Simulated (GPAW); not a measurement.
**Energy-loss spectra of CdTe at finite momentum**

What would EELS show for CdTe at finite q? The cell comes from an older database entry, whose edges can differ from later determinations, mostly by under a per cent.

Main program and level: GPAW 26.7.0; DFT, PBE, plane-wave PAW (GPAW data sets), scalar-relativistic, RPA, finite momentum transfer.

The database entry behind the starting cell differs from later determinations by our own check (an axis about 1.1 % short against later determinations), so it need not match the best structure at ambient conditions.

## (1) The structure

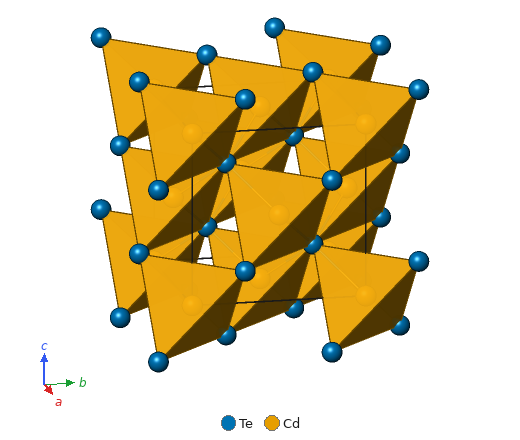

Start, viewed slightly off an axis; tellurium blue, cadmium orange. This picture shows the conventional cell, with its axes. Some periodic images of atoms are drawn too.

As a file:

```cif
data_structure
_symmetry_space_group_name_H-M 'P 1'
_symmetry_Int_Tables_number 1
_cell_length_a 4.5326
_cell_length_b 4.5326
_cell_length_c 4.5326
_cell_angle_alpha 60.000
_cell_angle_beta 60.000
_cell_angle_gamma 60.000
_cell_volume 65.84
loop_
_atom_site_label
_atom_site_type_symbol
_atom_site_fract_x
_atom_site_fract_y
_atom_site_fract_z
_atom_site_occupancy
Te1 Te 0.75000 0.75000 0.75000 1
Cd2 Cd 0.00000 0.00000 0.00000 1
```

## (2) Loss at finite momentum

At finite momentum transfer the loss function −Im 1/ε shows plasmons and single-particle transitions.

Contents of eels.py:

```python
import numpy as np
from gpaw.response.df import DielectricFunction

df = DielectricFunction('full.gpw', frequencies={'type': 'nonlinear', 'domega0': 0.03, 'omega2': 8},
                        ecut=50,
                        eta=0.15,
                        nbands=40,
                        txt='df.txt')
for i, q_c in enumerate([[0.1111111111, 0.0000000000, 0.0000000000], [0.2222222222, 0.0000000000, 0.0000000000], [0.3333333333, 0.0000000000, 0.0000000000], [0.4444444444, 0.0000000000, 0.0000000000]]):
    df.get_eels_spectrum(xc='RPA', q_c=np.array(q_c), filename=f'eels_{i}.csv')
```

Command:

```console
OMP_NUM_THREADS=1 python eels.py
```

Numbers of over 12 decimals in the logs are rounded to 6 here.

Output:

```text
Using integrator: PointIntegrator
NonLinearFrequencyDescriptor(from 0.000 to 42.921 eV, 445 points)
Nonperiodic BCs:  [False False False]
Using integrator: PointIntegrator
NonLinearFrequencyDescriptor(from 0.000 to 42.921 eV, 445 points)
Nonperiodic BCs:  [False False False]

Calculating chi0 body with:
    Ground state adapter containing:
    Number of spins: 1
    Number of kpoints: 729
    Number of irreducible kpoints: 35
    Number of completely occupied states: 9
    Number of partially occupied states: 9

    Linear response parametrization:
    q_c: [0.1111111111, 0.0, 0.0]
    Number of frequency points: 445
    Planewave cutoff: 50.0
    Number of bands: 40
    Number of planewaves: 59
    Broadening (eta): 0.15

Integrating chi0 body.

Symmetries of q_c:
    Direct symmetries (Uq -> q): 6
    Indirect symmetries (TUq -> q): 0
In total 6 allowed symmetries.

165 groups of equivalent kpoints. 77.366255% reduction.

Integral kind: spectral function
```

Elapsed: 42 s, on 1 thread of Intel Xeon Platinum 8488C (Sapphire Rapids), shared host; peak memory 0.3 GiB.

Read-outs, printed or worked out from the files:

```
centre of weight of the strongest loss peak in the window : 14.41 eV
```

The momentum lies along (-0.58, 0.58, 0.58); shown as far as the bands summed reach, 29 eV. The loss function −Im 1/ε(q,E) by energy loss; read off at these points:

```csv
energy loss (eV),q = 0.19 Å⁻¹,q = 0.38 Å⁻¹,q = 0.57 Å⁻¹,q = 0.75 Å⁻¹
0.00,0,0,0,0
2.50,0.0252,0.0145,0.00657,0.00512
5.00,0.100,0.0965,0.0856,0.0614
7.50,0.222,0.204,0.207,0.190
10.00,0.659,0.579,0.514,0.365
12.50,1.35,1.17,0.907,0.690
15.00,1.56,1.45,1.21,1.07
15.83,1.29,1.31,1.41,1.20
17.50,0.994,1.12,1.19,1.27
20.00,0.820,0.823,0.804,0.833
22.50,0.672,0.636,0.620,0.658
25.00,0.534,0.547,0.571,0.593
27.50,0.438,0.433,0.429,0.428
```

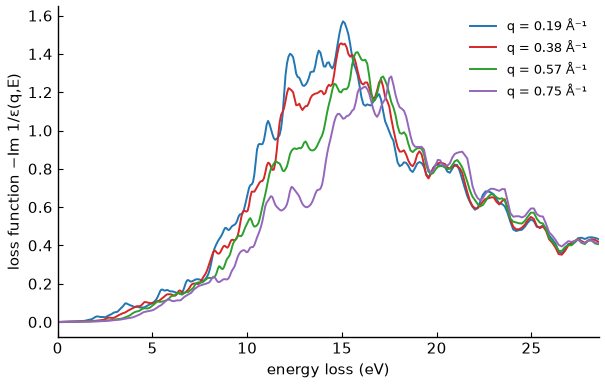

Loss function −Im 1/ε(q,E) against energy loss.

The loss function −Im 1/ε(q,E) (q = 0.19 Å⁻¹) has its highest peak at 15.1 eV.

## (3) What came out

| Quantity | Value |
| --- | --- |
| centre of weight of the strongest loss peak in the window (loss at finite momentum, q = 0.19 per Å) | 14.4 eV |

In words: At q = 0.19 Å⁻¹ the loss function has distinct maxima near 11.1 eV, 12.3 eV, 13.8 eV and 15.1 eV. Loss at finite momentum: the centre of weight of the main loss peak, taken over the points above half height, moves from 14.4 eV at q = 0.19 Å⁻¹ to 17.5 eV at 0.75 Å⁻¹. Heights and fine structure depend on the k-mesh and the broadening typed. Spin-orbit coupling is left out although heavy atoms are present. The window ends at 29 eV, and stronger loss can lie above it. Excitons are missing, and the PBE gap sets the onset of loss too low as a rule.

[Machine, clock and banner lines and Python warnings are left out of the logs.]

[Logs are printed without paths, hosts, clocks, repeated set-up lines and the standing remarks that a program may print on its own settings, such as how far it seeks lower states.]

[Hosts, paths, dates, database ids (printed as entryN), source tags and the programs' standing remarks are cut or masked in the printed files.]
